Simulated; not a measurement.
# Atoms in RhSe₂

RhSe₂ (space group Pnma, No. 62); a = 21.106 Å, b = 3.730 Å and c = 5.994 Å. Cell and atoms were relaxed with r²SCAN.

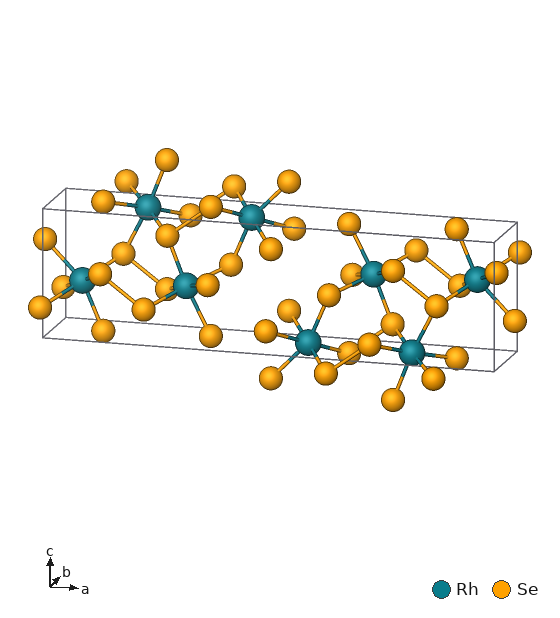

Thin lines mark the conventional cell. Atoms beyond the cell are drawn where they complete the neighbours of those inside.

Each Rh has six Se neighbours, 2.43–2.52 Å away, at the corners of a distorted octahedron. The RhSe₆ octahedra share edges and corners with one another. Taken together, the bonds run through the whole crystal in three dimensions.

With 8 formula units in a cell of 471.8 Å³ the density is 7.34 g/cm³. Whether RhSe₂ takes this structure at room conditions isn't tested here.

Run time: 14 min on 4 threads of Arm Neoverse V1, shared host (cell relaxation, r2SCAN, RhSe2, 24 atoms, k-mesh 2×10×7, cutoff 500 eV).
